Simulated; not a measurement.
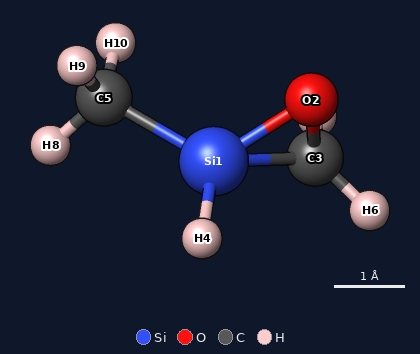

Fig. 1: The structure as given in the input (ball-and-stick view, seen at a tilt; atoms are numbered from 1 in the order of the input). Bond lengths as drawn: C–H 1.09 Å, C–O 1.48 Å, C–Si 1.80 to 1.85 Å, H–Si 1.48 Å and O–Si 1.66 Å.

**C$_{2}$H$_{6}$OSi: single-point calculation**

C$_{2}$H$_{6}$OSi, computed with RKS B2PLYP (frozen core)/def2-TZVPP.

The geometry comes from this level: PBE0-D4/def2-TZVP.

### Input
```yaml
crystal:
  periodic: [false, false, false]
  atoms:
    - {symbol: Si, position_ang: [-0.448081, 0.621918, 0.172992]}
    - {symbol: O, position_ang: [0.565133, 1.330838, 1.282711]}
    - {symbol: C, position_ang: [0.524499, -0.131928, 1.492845]}
    - {symbol: H, position_ang: [-1.894491, 0.878896, 0.368172]}
    - {symbol: C, position_ang: [0.061940, 0.634565, -1.606302]}
    - {symbol: H, position_ang: [0.092121, -0.406464, 2.453062]}
    - {symbol: H, position_ang: [1.484587, -0.608492, 1.301473]}
    - {symbol: H, position_ang: [-0.502253, -0.109503, -2.174689]}
    - {symbol: H, position_ang: [-0.132596, 1.613183, -2.053292]}
    - {symbol: H, position_ang: [1.126791, 0.415546, -1.701010]}
basis:
  gaussian: {orbitals: def2-TZVPP}
hamiltonian: {xc: {name: B2PLYP}}
```

Machine: 8 threads of Intel Xeon @ 2.50GHz, 31 GiB of memory available, shared host.

Command:
```bash
dft run in.yaml --threads 8 --pin off --events-out ev --progress --plain --max-ram 19148MiB
```

### Output
```
Functional definition: B2PLYP
  name "B2PLYP"
  cite "Grimme, J. Chem. Phys. 124, 034108 (2006) doi:10.1063/1.2148954"
  cite "Becke, Phys. Rev. A 38, 3098 (1988) doi:10.1103/PhysRevA.38.3098"
  cite "Lee, Yang & Parr, Phys. Rev. B 37, 785 (1988) doi:10.1103/PhysRevB.37.785"
  parameter a = 0.53
  parameter c = 0.27
  exchange = (1 - a)*b88_x + a*exact_x
  correlation = (1 - c)*lyp_c + c*(mp2_os + mp2_ss)
1274 factors; integrals over basis functions are off by at most 1.1e-3 eV
mean field evaluation 1: about -12078.7640 eV, gradient 5.6e1 eV
mean field evaluation 2: about -12078.9189 eV, gradient 5.6e1 eV
mean field evaluation 4: about -12085.1408 eV, gradient 1.1e1 eV
mean field evaluation 8: about -12085.3497 eV, gradient 4.8e-1 eV
mean field evaluation 16: about -12085.3502 eV, gradient 1.4e-4 eV
mean field -12085.35017634 eV, -444.1284272361 hartree, gradient 3.3e-6 eV, S^2 0.000000; 0 other end points of the search recorded, 0 dependent functions left out
8 core orbitals not correlated: weight in the atoms' cores, before any rotation towards them, 1.000 or more for the frozen orbitals, at most 0.000 for the correlated occupied ones
reference -12085.35034650 eV, -444.1284334893 hartree; 12, 12 occupied and 199, 199 virtual orbitals, 1274 factors
second order -23.26293984 eV of doubles, -0.00000000 eV of singles
Total energy: -12091.63134026 eV, -444.3592557525 hartree
```

### Summary

| quantity | value |
| --- | --- |
| outcome | converged |
| total energy | −12091.6313 eV |
| mean-field energy | −12085.3503 eV |
| SCF solution under orbital rotations | stable |
| wall time | 2.7 s (CPU time 17 s) |
| peak memory | 0.51 GiB |
